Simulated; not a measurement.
**I_S (0) in a 56-atom cell of SrAl2S4 (Cccm)**

How does the lattice of SrAl2S4 (Cccm) respond to I_S at charge 0, and which states lie at the filling edge? The model is a cell of 56 host atoms with 1 S taken out and 1 I put in.

Program: an electronic-structure code. Level of theory: plane-wave PAW DFT, PBEsol; relaxation and single points of a defect supercell. Results are calculated unless marked as measured.

### 1. Set-up

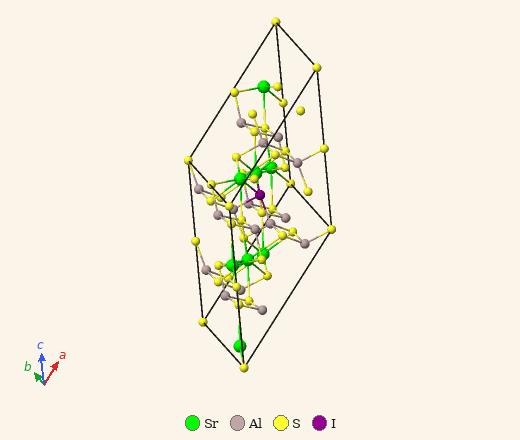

Start, viewed slightly off an axis; strontium green, aluminium light grey, sulfur yellow, iodine purple. Bonds to atoms that aren't drawn are left out. Some periodic images of atoms are drawn too.

The cell holds 56 atoms: 8 Sr, 16 Al, 31 S and 1 I. Cell: a = 14.695 Å, b = 11.978 Å, c = 11.937 Å, α = 75.8°, β = 52.2°, γ = 52.0°. It derives from SrAl2S4 (space group Cccm). Nearest the centre at fractional (0.324, 0.676, 0.591): I26 at 0.00 Å, Al13 at 2.25 Å, Al10 at 2.29 Å, Sr6 at 3.07 Å, Sr2 at 3.07 Å, S30 at 3.27 Å, S29 at 3.42 Å, S31 at 3.63 Å.

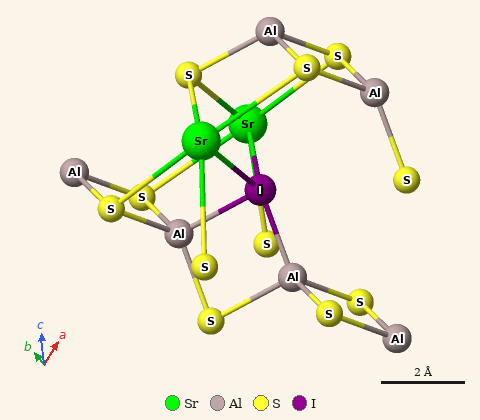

The atoms within 5 Å of the centre.

Screening for the image-charge correction: ε∞ = (5.15, 4.65, 4.64), ε0 = (9.32, 8.46, 7.92), from a response run on this crystal (DFPT, PBEsol) at that run's own cell.

The cell's shortest repeat is 11.8 Å.

The total moment is held at 1 μB.

### 2. Relaxation, PBEsol

Each atom starts 0.05 Å or so off its site in a random direction: a symmetric start keeps its symmetry, and would miss off-centre moves and Jahn–Teller distortions. Forces are taken at one point at (¼, ¼, ¼). The electron count is odd, so at least one spin is unpaired; this run locks the moment at 1 μB.

q0_M1.relax/input.yaml reads:

```yaml
crystal:
  lattice:
    - [0.0, 10.36681709, 10.41477452]
    - [5.91708563, 0.0, 10.41477452]
    - [5.91708563, 10.36681709, 0.0]
  atoms:
    - { symbol: Sr, position: [0.375, 0.875, 0.125] }
    - { symbol: Sr, position: [0.375, 0.875, 0.625] }
    - { symbol: Sr, position: [0.875, 0.375, 0.125] }
    - { symbol: Sr, position: [0.875, 0.375, 0.625] }
    - { symbol: Sr, position: [0.125, 0.625, 0.375] }
    - { symbol: Sr, position: [0.125, 0.625, 0.875] }
    - { symbol: Sr, position: [0.625, 0.125, 0.375] }
    - { symbol: Sr, position: [0.625, 0.125, 0.875] }
    - { symbol: Al, position: [0.11860939, 0.88139061, 0.11981368] }
    - { symbol: Al, position: [0.11860939, 0.88139061, 0.61981368] }
    - { symbol: Al, position: [0.61860939, 0.38139061, 0.11981368] }
    - { symbol: Al, position: [0.61860939, 0.38139061, 0.61981368] }
    - { symbol: Al, position: [0.38139061, 0.61860939, 0.38018632] }
    - { symbol: Al, position: [0.38139061, 0.61860939, 0.88018632] }
    - { symbol: Al, position: [0.88139061, 0.11860939, 0.38018632] }
    - { symbol: Al, position: [0.88139061, 0.11860939, 0.88018632] }
    - { symbol: Al, position: [0.36981368, 0.13018632, 0.36860939] }
    - { symbol: Al, position: [0.36981368, 0.13018632, 0.86860939] }
    - { symbol: Al, position: [0.86981368, 0.63018632, 0.36860939] }
    - { symbol: Al, position: [0.86981368, 0.63018632, 0.86860939] }
    - { symbol: Al, position: [0.13018632, 0.36981368, 0.13139061] }
    - { symbol: Al, position: [0.13018632, 0.36981368, 0.63139061] }
    - { symbol: Al, position: [0.63018632, 0.86981368, 0.13139061] }
    - { symbol: Al, position: [0.63018632, 0.86981368, 0.63139061] }
    - { symbol: S, position: [0.32363615, 0.67636385, 0.09106717] }
    - { symbol: I, position: [0.32363615, 0.67636385, 0.59106717] }
    - { symbol: S, position: [0.82363615, 0.17636385, 0.09106717] }
    - { symbol: S, position: [0.82363615, 0.17636385, 0.59106717] }
    - { symbol: S, position: [0.17636385, 0.82363615, 0.40893283] }
    - { symbol: S, position: [0.17636385, 0.82363615, 0.90893283] }
    - { symbol: S, position: [0.67636385, 0.32363615, 0.40893283] }
    - { symbol: S, position: [0.67636385, 0.32363615, 0.90893283] }
    - { symbol: S, position: [0.34106717, 0.15893283, 0.07363615] }
    - { symbol: S, position: [0.34106717, 0.15893283, 0.57363615] }
    - { symbol: S, position: [0.84106717, 0.65893283, 0.07363615] }
    - { symbol: S, position: [0.84106717, 0.65893283, 0.57363615] }
    - { symbol: S, position: [0.15893283, 0.34106717, 0.42636385] }
    - { symbol: S, position: [0.15893283, 0.34106717, 0.92636385] }
    - { symbol: S, position: [0.65893283, 0.84106717, 0.42636385] }
    - { symbol: S, position: [0.65893283, 0.84106717, 0.92636385] }
    - { symbol: S, position: [0.41743096, 0.91743096, 0.33256904] }
    - { symbol: S, position: [0.41743096, 0.91743096, 0.83256904] }
    - { symbol: S, position: [0.91743096, 0.41743096, 0.33256904] }
    - { symbol: S, position: [0.91743096, 0.41743096, 0.83256904] }
    - { symbol: S, position: [0.08256904, 0.08256904, 0.16743096] }
    - { symbol: S, position: [0.08256904, 0.08256904, 0.66743096] }
    - { symbol: S, position: [0.58256904, 0.58256904, 0.16743096] }
    - { symbol: S, position: [0.58256904, 0.58256904, 0.66743096] }
    - { symbol: S, position: [0.08256904, 0.58256904, 0.16743096] }
    - { symbol: S, position: [0.08256904, 0.58256904, 0.66743096] }
    - { symbol: S, position: [0.58256904, 0.08256904, 0.16743096] }
    - { symbol: S, position: [0.58256904, 0.08256904, 0.66743096] }
    - { symbol: S, position: [0.41743096, 0.41743096, 0.33256904] }
    - { symbol: S, position: [0.41743096, 0.41743096, 0.83256904] }
    - { symbol: S, position: [0.91743096, 0.91743096, 0.33256904] }
    - { symbol: S, position: [0.91743096, 0.91743096, 0.83256904] }
  host:
    repeats: [1, 1, 1]
    atoms:
      - { symbol: Sr, position: [0.375, 0.875, 0.125] }
      - { symbol: Sr, position: [0.375, 0.875, 0.625] }
      # ... 54 more atoms of the perfect host
basis:
  ecutwfc: 420
  xc_grid: 2
hamiltonian:
  xc: pbesol
kpoints:
  mp_grid: { grid: [1, 1, 1], shift: [0.25, 0.25, 0.25] }
magnetization:
  spin_polarized: true
  initial_magnetization: 1
  spin_locking: { lock_magnetization: hard }
scf:
  occupations: { method: fixed }
  max_iter: 80
output:
  forces: true
  charged_corrections:
    epsilon: [5.15, 4.65, 4.64]
    static_epsilon: [9.32, 8.46, 7.92]
    defect_position: [0.323636, 0.676364, 0.591067]
relax:
  f_tol: 0.02
  max_steps: 80
  random_displacement: { amplitude: 0.05, seed: 457 }
checkpoint:
  write: "../q0_M1.relax.run"
  compress: false
  write_wavefunctions: true
  write_every: 100000
```

Command:

```sh
$ dft run input.yaml --threads 4 --pin off --max-ram 7536MiB --backend cpu --events-out ev --progress --plain --runs-dir out
```

Numbers of over 12 decimals in the logs are rounded to 6 here.

The log of the run:

```text
[... repeated set-up lines and file paths are left out, and long positions are rounded to six places ...]
Engine: dft, aarch64-unknown-linux-gnu
Pseudopotentials: kind: paw
Pseudopotential: Sr, paw, valence charge 10, recommended cutoff 420 eV (normal), Sr.paw
Pseudopotential: Al, paw, valence charge 3, recommended cutoff 420 eV (normal), Al.paw
Pseudopotential: S, paw, valence charge 6, recommended cutoff 420 eV (normal), S.paw
Pseudopotential: I, paw, valence charge 17, recommended cutoff 420 eV (normal), I.paw
Functional definition: PBEsol
  exchange = pbesol_x
  correlation = pbesol_c
Crystal: 56 atoms, lattice volume = 1277.713 Å³
Basis set: ecut = 420 eV, 24919 PW (Γ), exchange–correlation on 200×162×160 points (8 copies of the dense FFT grid, shifted against one another)
Bands: 222, of which v1, the nominal top of the filled ones, is band 166 counted from 1 (165 counted from 0)
Symmetry: 1 space group operations
k-points: 1
Non-local potential: Sr, projectors of the file, l = 0: 3, l = 1: 2, l = 2: 2
Non-local potential: Al, projectors of the file, l = 0: 2, l = 1: 2, l = 2: 1
Non-local potential: S, projectors of the file, l = 0: 2, l = 1: 2, l = 2: 2
Non-local potential: I, projectors of the file, l = 0: 2, l = 1: 2, l = 2: 2, l = 3: 2
PAW form: soft (Blöchl's): semilocal exchange-correlation on the pseudo side does not see the compensation charge
PAW frozen core: Sr, regenerated for the run's functional, and the local potential with it (the file was generated under x = pbe(κ = 0.804, μ = 0.219515), c = pbe(β = 0.066725))
PAW frozen core: Al, regenerated for the run's functional, and the local potential with it (the file was generated under x = pbe(κ = 0.804, μ = 0.219515), c = pbe(β = 0.066725))
PAW frozen core: S, regenerated for the run's functional, and the local potential with it (the file was generated under x = pbe(κ = 0.804, μ = 0.219515), c = pbe(β = 0.066725))
PAW frozen core: I, regenerated for the run's functional, and the local potential with it (the file was generated under x = pbe(κ = 0.804, μ = 0.219515), c = pbe(β = 0.066725))
PAW one-centre angular grid: Sr, 110 points (default); XC on 64 Gauss nodes
PAW one-centre angular grid: Al, 110 points (default); XC on 64 Gauss nodes
PAW one-centre angular grid: S, 110 points (default); XC on 64 Gauss nodes
PAW one-centre angular grid: I, 590 points (default); XC on 64 Gauss nodes
Initial density: superposition of atomic densities (chi_scale 0.1, normalization cell, long waves kept (reshape's long-wave potential 0.08 eV rms))
Starting moments: Σ|m| = 1 μB on 56 of 56 sites
Initial wavefunctions: pseudopotential atomic-orbital guess
Functional: x = pbesol(κ = 0.804, μ = 0.123457), c = pbesol(β = 0.046)
SCF iter   1: F=—  HF=-71286.126440 eV  |F-HF|=—  |Δ(HF+E_count)|=         —  Δρ=1.95e-2 (↑1.95e-2 ↓1.95e-2)  dr2=4.17e1  dr2_m=8.54e-3  M=1.000 μB ∫|m|=1.004 μB  β_m=0.30  ethr=3.10e-3  ⟨swp⟩=8.0  Hψ=1823  notcnv=0  defer=108
preconditioner: auto → Resta (q_TF=auto, 2.178 Å⁻¹)  ε∞=4.0  [insulator: Δε(μ)=0.320 eV  Ē_g=9.674 eV  n_scr=196 (ndim 8)  ℏωp=16.7 eV  f_vac=0.000  ε∞_Penn≈4.0]
spin=Collinear: Resta preconditioning applied to the charge; magnetization (m = ρ↑ − ρ↓) channel mixes plain (no charge-response kernel on spin).
SCF iter   2: F=—  HF=-71278.138508 eV  |F-HF|=—  |Δ(HF+E_count)|=    7.99e0  Δρ=1.37e-2 (↑1.36e-2 ↓1.37e-2)  dr2=1.99e1  dr2_m=3.63e-3  M=1.000 μB ∫|m|=1.017 μB  β_m=0.63  ethr=3.10e-3  ⟨swp⟩=5.5  Hψ=832  notcnv=0  defer=108
SCF iter   3: F=—  HF=-71270.962747 eV  |F-HF|=—  |Δ(HF+E_count)|=    7.18e0  Δρ=3.26e-3 (↑3.26e-3 ↓2.61e-3)  dr2=6.20e-1  dr2_m=1.74e-2  M=1.000 μB ∫|m|=1.059 μB  β_m=0.77  ethr=3.10e-3  ⟨swp⟩=8.0  Hψ=956  notcnv=0  defer=109
SCF iter   4: F=—  HF=-71270.981810 eV  |F-HF|=—  |Δ(HF+E_count)|=   1.91e-2  Δρ=1.03e-3 (↑1.03e-3 ↓9.54e-4)  dr2=7.84e-2  dr2_m=6.22e-4  M=1.000 μB ∫|m|=1.058 μB  β_m=0.89  ethr=1.87e-4  ⟨swp⟩=6.5  Hψ=754  notcnv=0  defer=109
SCF iter   5: F=—  HF=-71271.005190 eV  |F-HF|=—  |Δ(HF+E_count)|=   2.34e-2  Δρ=2.97e-4 (↑2.97e-4 ↓2.93e-4)  dr2=1.13e-2  dr2_m=3.90e-5  M=1.000 μB ∫|m|=1.067 μB  β_m=0.92  ethr=2.37e-5  ⟨swp⟩=6.0  Hψ=642  notcnv=0  defer=109
SCF iter   6: F=—  HF=-71271.013206 eV  |F-HF|=—  |Δ(HF+E_count)|=   8.02e-3  Δρ=1.22e-4 (↑1.22e-4 ↓1.16e-4)  dr2=2.11e-3  dr2_m=7.53e-6  M=1.000 μB ∫|m|=1.068 μB  β_m=0.96  ethr=3.41e-6  ⟨swp⟩=5.0  Hψ=615  notcnv=0  defer=109
SCF iter   7: F=—  HF=-71271.017259 eV  |F-HF|=—  |Δ(HF+E_count)|=   4.05e-3  Δρ=5.25e-5 (↑5.25e-5 ↓4.41e-5)  dr2=3.00e-4  dr2_m=2.43e-6  M=1.000 μB ∫|m|=1.068 μB  β_m=0.98  ethr=6.38e-7  ⟨swp⟩=4.5  Hψ=789  notcnv=0  defer=109
SCF iter   8: F=—  HF=-71271.017693 eV  |F-HF|=—  |Δ(HF+E_count)|=   4.34e-4  Δρ=2.04e-5 (↑2.04e-5 ↓1.52e-5)  dr2=3.59e-5  dr2_m=5.41e-7  M=1.000 μB ∫|m|=1.068 μB  β_m=0.99  ethr=9.06e-8  ⟨swp⟩=3.0  Hψ=678  notcnv=0  defer=109
SCF iter   9: F=—  HF=-71271.017729 eV  |F-HF|=—  |Δ(HF+E_count)|=   3.66e-5  Δρ=5.91e-6 (↑5.91e-6 ↓4.60e-6)  dr2=2.94e-6  dr2_m=4.08e-8  M=1.000 μB ∫|m|=1.068 μB  β_m=1.00  ethr=3.02e-9  ⟨swp⟩=7.0  Hψ=1489  notcnv=0
SCF iter  10: F=-71271.017732 eV  HF=-71271.017732 eV  |F-HF|=1.95e-8  |Δ(HF+E_count)|=   2.51e-6  Δρ=2.12e-6 (↑2.12e-6 ↓1.65e-6)  dr2=4.14e-7  dr2_m=4.31e-9  M=1.000 μB ∫|m|=1.068 μB  ethr=8.88e-10  ⟨swp⟩=5.0  Hψ=1101  notcnv=0
SCF 1 converged in 10 iterations: F = -71271.017732 eV  dr2 = 4.14e-7
  greatest PAW one-centre occupation: 1.000 electrons in one spin orbital (limit 2), on the I atom at site 25 (counted from 0), in its partial waves of l = 2
relax step   1: F+E_penalty+E_count = -71271.01773176 eV  Δ(F+E_penalty+E_count) = +0.000e0 eV  max|allowed force component| = 6.429e0 eV/Å  Δτ_max = 0.0000 Å  (10 SCF iters, dr2 threshold 1.00e-5 eV, accepted)
[... the SCF cycles and remarks between the steps are left out from here to the last step ...]
relax step   2: F+E_penalty+E_count = -71273.19939178 eV  Δ(F+E_penalty+E_count) = -2.182e0 eV  max|allowed force component| = 1.307e0 eV/Å  Δτ_max = 0.1950 Å  (6 SCF iters, dr2 threshold 1.00e-4 eV, accepted)
relax step   3: F+E_penalty+E_count = -71273.53760911 eV  Δ(F+E_penalty+E_count) = -3.382e-1 eV  max|allowed force component| = 4.049e-1 eV/Å  Δτ_max = 0.2000 Å  (6 SCF iters, dr2 threshold 1.00e-4 eV, accepted)
relax step   4: F+E_penalty+E_count = -71273.63801485 eV  Δ(F+E_penalty+E_count) = -1.004e-1 eV  max|allowed force component| = 3.571e-1 eV/Å  Δτ_max = 0.1491 Å  (6 SCF iters, dr2 threshold 1.02e-5 eV, accepted)
relax step   5: F+E_penalty+E_count = -71273.68273165 eV  Δ(F+E_penalty+E_count) = -4.472e-2 eV  max|allowed force component| = 3.127e-1 eV/Å  Δτ_max = 0.1527 Å  (6 SCF iters, dr2 threshold 1.22e-5 eV, accepted)
relax step   6: F+E_penalty+E_count = -71273.70951437 eV  Δ(F+E_penalty+E_count) = -2.678e-2 eV  max|allowed force component| = 9.314e-2 eV/Å  Δτ_max = 0.0577 Å  (5 SCF iters, dr2 threshold 7.50e-5 eV, accepted)
relax step   7: F+E_penalty+E_count = -71273.73312663 eV  Δ(F+E_penalty+E_count) = -2.361e-2 eV  max|allowed force component| = 1.656e-1 eV/Å  Δτ_max = 0.1347 Å  (8 SCF iters, dr2 threshold 7.70e-7 eV, accepted)
relax step   8: F+E_penalty+E_count = -71273.74189360 eV  Δ(F+E_penalty+E_count) = -8.767e-3 eV  max|allowed force component| = 1.533e-1 eV/Å  Δτ_max = 0.0862 Å  (7 SCF iters, dr2 threshold 2.43e-6 eV, accepted)
relax step   9: F+E_penalty+E_count = -71273.75148983 eV  Δ(F+E_penalty+E_count) = -9.596e-3 eV  max|allowed force component| = 6.895e-2 eV/Å  Δτ_max = 0.0349 Å  (5 SCF iters, dr2 threshold 2.02e-5 eV, accepted)
relax step  10: F+E_penalty+E_count = -71273.75621038 eV  Δ(F+E_penalty+E_count) = -4.721e-3 eV  max|allowed force component| = 5.720e-2 eV/Å  Δτ_max = 0.0456 Å  (6 SCF iters, dr2 threshold 9.62e-7 eV, accepted)
relax step  11: F+E_penalty+E_count = -71273.75797978 eV  Δ(F+E_penalty+E_count) = -1.769e-3 eV  max|allowed force component| = 2.576e-2 eV/Å  Δτ_max = 0.0212 Å  (6 SCF iters, dr2 threshold 6.62e-7 eV, accepted)
relax step  12: F+E_penalty+E_count = -71273.75829318 eV  Δ(F+E_penalty+E_count) = -3.134e-4 eV  max|allowed force component| = 2.347e-2 eV/Å  Δτ_max = 0.0461 Å  (7 SCF iters, accepted)
SCF iter   1: F=—  HF=-71273.758246 eV  |F-HF|=—  |Δ(HF+E_count)|=         —  Δρ=1.79e-4 (↑1.79e-4 ↓1.73e-4)  dr2=1.93e-3  dr2_m=1.04e-5  M=1.000 μB ∫|m|=1.059 μB  β_m=0.30  ethr=7.21e-6  ⟨swp⟩=7.0  Hψ=908  notcnv=0  defer=109
SCF iter   2: F=—  HF=-71273.757920 eV  |F-HF|=—  |Δ(HF+E_count)|=   3.26e-4  Δρ=1.15e-4 (↑1.15e-4 ↓1.11e-4)  dr2=7.40e-4  dr2_m=6.07e-6  M=1.000 μB ∫|m|=1.059 μB  β_m=0.53  ethr=5.84e-7  ⟨swp⟩=2.0  Hψ=631  notcnv=0  defer=109
SCF iter   3: F=—  HF=-71273.757735 eV  |F-HF|=—  |Δ(HF+E_count)|=   1.85e-4  Δρ=2.89e-5 (↑2.89e-5 ↓2.70e-5)  dr2=2.48e-5  dr2_m=6.10e-7  M=1.000 μB ∫|m|=1.059 μB  β_m=0.71  ethr=2.24e-7  ⟨swp⟩=2.0  Hψ=679  notcnv=0  defer=109
SCF iter   4: F=—  HF=-71273.758786 eV  |F-HF|=—  |Δ(HF+E_count)|=   1.05e-3  Δρ=5.65e-6 (↑5.65e-6 ↓5.27e-6)  dr2=2.19e-6  dr2_m=3.01e-8  M=1.000 μB ∫|m|=1.059 μB  β_m=0.74  ethr=7.48e-9  ⟨swp⟩=2.5  Hψ=680  notcnv=0  defer=109
SCF iter   5: F=—  HF=-71273.758787 eV  |F-HF|=—  |Δ(HF+E_count)|=   2.14e-7  Δρ=1.51e-6 (↑1.51e-6 ↓1.47e-6)  dr2=1.63e-7  dr2_m=1.31e-9  M=1.000 μB ∫|m|=1.059 μB  β_m=0.87  ethr=6.61e-10  ⟨swp⟩=2.5  Hψ=639  notcnv=0  defer=109
SCF iter   6: F=-71273.758787 eV  HF=-71273.758787 eV  |F-HF|=1.67e-8  |Δ(HF+E_count)|=   1.34e-7  Δρ=5.68e-7 (↑5.39e-7 ↓5.68e-7)  dr2=2.62e-8  dr2_m=1.21e-10  M=1.000 μB ∫|m|=1.059 μB  ethr=3.02e-11  ⟨swp⟩=5.0  Hψ=1436  notcnv=0
SCF 13 converged in 6 iterations: F = -71273.758787 eV  dr2 = 2.62e-8
relax step  13: F+E_penalty+E_count = -71273.75878682 eV  Δ(F+E_penalty+E_count) = -4.936e-4 eV  max|allowed force component| = 9.307e-3 eV/Å  Δτ_max = 0.0199 Å  (6 SCF iters, accepted)
NSCF: frozen V_eff on 1 k-points
the band table was solved once a step of the walk had ended and its energy, with any forces and stress, was formed, with the checks that follow a solve (2380 applications of the Hamiltonian). They found nothing against the state; [...]
SCF converged after 6 iterations
Stability checked in part: among states of this total moment the steps that led to this state did not find it unstable. No probe was made; neither looks for a lower state of another moment (fixed_total_moment; see scf.lower_state_search)
Magnetization: 1.0000 μB (166.0000 up, 165.0000 down)
Absolute magnetization: 1.0594 μB (∫|ρ↑−ρ↓|, with the PAW one-centre terms)
Spin contamination: 0.0023 ħ² per cell (⟨S²⟩ above its minimum at these occupations)
Per-site moments (μB) at R_I (Å): [(0.0016353, 1.253771), (0.026316, 1.261235), (0.000660746, 1.251340), [... 53 left out ...]
Free energy (F): -71273.758787 eV
Harris-Foulkes:  -71273.758787 eV  (|F-HF|=1.67e-8)
Internal energy: -71273.758787 eV  (E = F + TS)
E sigma→0 (E₀):  -71273.758787 eV
Fermi energy:    7.580927 (↑ 7.580927, ↓ 4.596405) eV
--- Per-component energies (eV) ---
  E_band       = -1315.247687
  E_kinetic    = 5872.249749
  E_local      = -12491.432775  (includes V_loc(G=0)·N_el)
  E_nonlocal   = 2586.789266
  E_hartree    = 4154.538806
  E_xc         = -5135.019180
  E_vxc        = -4627.366034  (∫ρ·V_xc dr)
  E_paw        = -51280.183720  (= ΣΔE_a)
  E_vpaw       = -964.565024  (= ΣTr[D̂ρ^β])
  E_aug_tail   = 0.000021  (compensation charges beyond the density's cutoff)
  E_ewald      = -14984.414528
  E_core_change = 3.713574  (= ΣΔE_core)
  E_smearing   = -0.000000  (= −TS)
  E_closure    = 0.000000  (closes the sum)
  Σ components = -71273.758787   (vs F -71273.758787, Δ=0.00e0)
--- Forces (eV/Å), atoms counted from 1 ---
  atom   1  Sr    -0.00214626    -0.00098144     0.00131838
  atom   2  Sr     0.00016877    -0.00115435    -0.00605307
  [... 3 atoms left out ...]
  atom   6  Sr    -0.00334866    -0.00247254     0.00665581
  [... 3 atoms left out ...]
  atom  10  Al     0.00513822     0.00293048     0.00716229
  [... 1 atom left out ...]
  atom  12  Al     0.00930712    -0.00464425     0.00010146
  atom  13  Al    -0.00448193     0.00156298    -0.00077624
  [... 12 atoms left out ...]
  atom  26  I      0.00693390    -0.00229366    -0.00839416
  [... 2 atoms left out ...]
  atom  29  S      0.00880504     0.00093384    -0.00704463
  atom  30  S      0.00220861     0.00029914    -0.00070672
  atom  31  S     -0.00522687     0.00733564    -0.00130543
  [... 14 atoms left out ...]
  atom  46  S      0.00461391    -0.00003997     0.00274235
  [... 10 atoms left out ...]
  max |Σ_I F_I| component: 3.93e-5 eV/Å
--- Band table (eV) ---
  k-point 0 ↑: bands = ["-39.4709", "-39.4491", "-39.4311", "-39.3683", [... 214 left out ...] "10.8556", "10.9025", "10.9574", "11.0119"]
  k-point 0 ↓: bands = ["-39.4586", "-39.4331", "-39.4211", "-39.3513", [... 214 left out ...] "10.8766", "10.9260", "10.9691", "11.0237"]
--- Relaxed structure (13 steps of the walk, 13 accepted, 0 SCFs on fresh bases) ---
  F+E_penalty+E_count = -71273.75878682 eV   max|allowed force component| = 9.307e-3 eV/Å
  atoms:
    - { symbol: Sr, position: [0.374717, 0.877151, 0.122206] }
    - { symbol: Sr, position: [0.364128, 0.885160, 0.628910] }
    [... 3 atoms left out ...]
    - { symbol: Sr, position: [0.102118, 0.635909, 0.899845] }
    [... 3 atoms left out ...]
    - { symbol: Al, position: [0.124779, 0.903388, 0.612948] }
    [... 1 atom left out ...]
    - { symbol: Al, position: [0.625559, 0.372441, 0.619500] }
    - { symbol: Al, position: [0.377732, 0.619219, 0.359213] }
    [... 12 atoms left out ...]
    - { symbol: I, position: [0.367066, 0.604053, 0.585235] }
    [... 2 atoms left out ...]
    - { symbol: S, position: [0.171568, 0.830990, 0.410863] }
    - { symbol: S, position: [0.180569, 0.817704, 0.907012] }
    - { symbol: S, position: [0.693918, 0.307846, 0.403426] }
    [... 14 atoms left out ...]
    - { symbol: S, position: [0.068410, 0.114453, 0.675147] }
    [... 10 atoms left out ...]
```

Run time: 5.1 min. Hardware: 4 threads of Arm Neoverse V1, shared host; peak memory 3.2 GiB.

[end of part 1 of 2]

[Logs are printed without paths, hosts, clocks, repeated set-up lines and the standing remarks that a program may print on its own settings, such as how far it seeks lower states.]

[Hosts, paths, dates, database ids (printed as entryN), source tags and the programs' standing remarks are cut or masked in the printed files.]

[A defect's name tells the site on which it was built; relaxed atoms can leave that site.]

[For some hosts the program warned that the k-mesh of the response run may be too coarse for force constants and the static dielectric constant; such warnings are not shown here.]
